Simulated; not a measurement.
# Na_i in NaCl: formation energy and charge states

A Na interstitial, placed in a void with 8 neighbours (Na_i) in NaCl (Fm3̄m), in a supercell of 54 atoms. The energies are HSE06 results of an electronic-structure code. Zero on the horizontal axis is the valence edge.

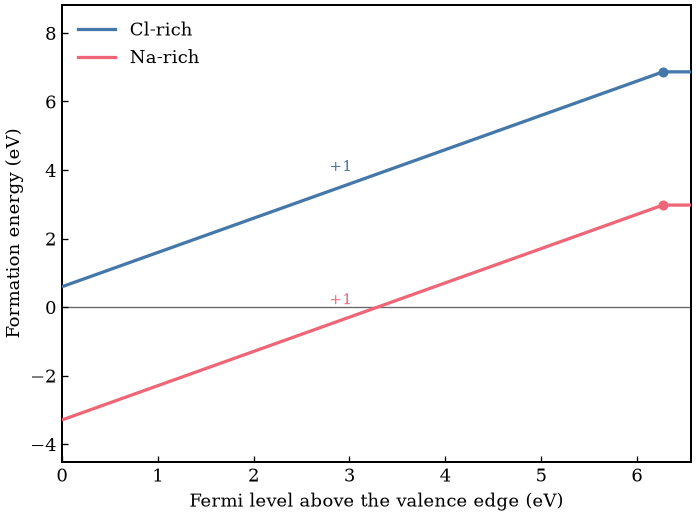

As the Fermi level rises through the gap, the lowest state goes +1 → 0. The transition level is ε(+1/0) = 6.27 eV, counted from the valence edge. Going from Cl-rich to Na-rich conditions lowers all formation energies by 3.89 eV and leaves the transition levels where they are. Under Na-rich conditions the energy falls below zero for some positions of the Fermi level, where the crystal would take up the defect by itself. Compounds other than the host aren't considered in these limits. Charge states from +1 to −1 were run. In charge state −1 carriers would sit in a band of the host, so it is left out. Only this site was run; in some charge states another one may be lower. The corrections for finite cell size reach 0.47 eV. The gap is 6.57 eV in HSE06; for gaps this wide it too falls short as a rule.

Unless a measurement is named, the values are calculated.

Measured cost of this study's runs, whether or not they are used above, all on 4 threads of Arm Neoverse V2, shared host:

| run | level | formula | atoms | charge | k-mesh | cutoff | wall time |
| --- | --- | --- | --- | --- | --- | --- | --- |
| relaxation of atoms, from a saved state | HSE06 | Na28Cl27 | 55 | -1 | 1×1×1 | 420 eV | 87 s |
| relaxation of atoms, from a saved state | HSE06, spin-polarised | Na28Cl27 | 55 | 0 | 1×1×1 | 420 eV | 3 min |
| relaxation of atoms, from a saved state | HSE06 | Na28Cl27 | 55 | +1 | 1×1×1 | 420 eV | 2.5 min |
| SCF, from a saved state | HSE06 | Na28Cl27 | 55 | -1 | 1×1×1 | 420 eV | 4.3 min |
| SCF and fields at the nuclei, from a saved state | HSE06, spin-polarised | Na28Cl27 | 55 | 0 | 1×1×1 | 420 eV | 13 min |
| SCF, from a saved state | HSE06 | Na28Cl27 | 55 | +1 | 1×1×1 | 420 eV | 4.3 min |
| SCF | HSE06 | NaCl | 54 | 0 | 1×1×1 | 420 eV | 3.5 min |
| SCF | HSE06 | NaCl | 2 | 0 | 6×6×6 | 420 eV | 3.4 s |
| place-levels (post-processing) | HSE06 | Na28Cl27 | 55 | 0 | – | – | 0.18 s |

Each time is that of one step. Some steps read the files of earlier runs, which need not all be listed here.
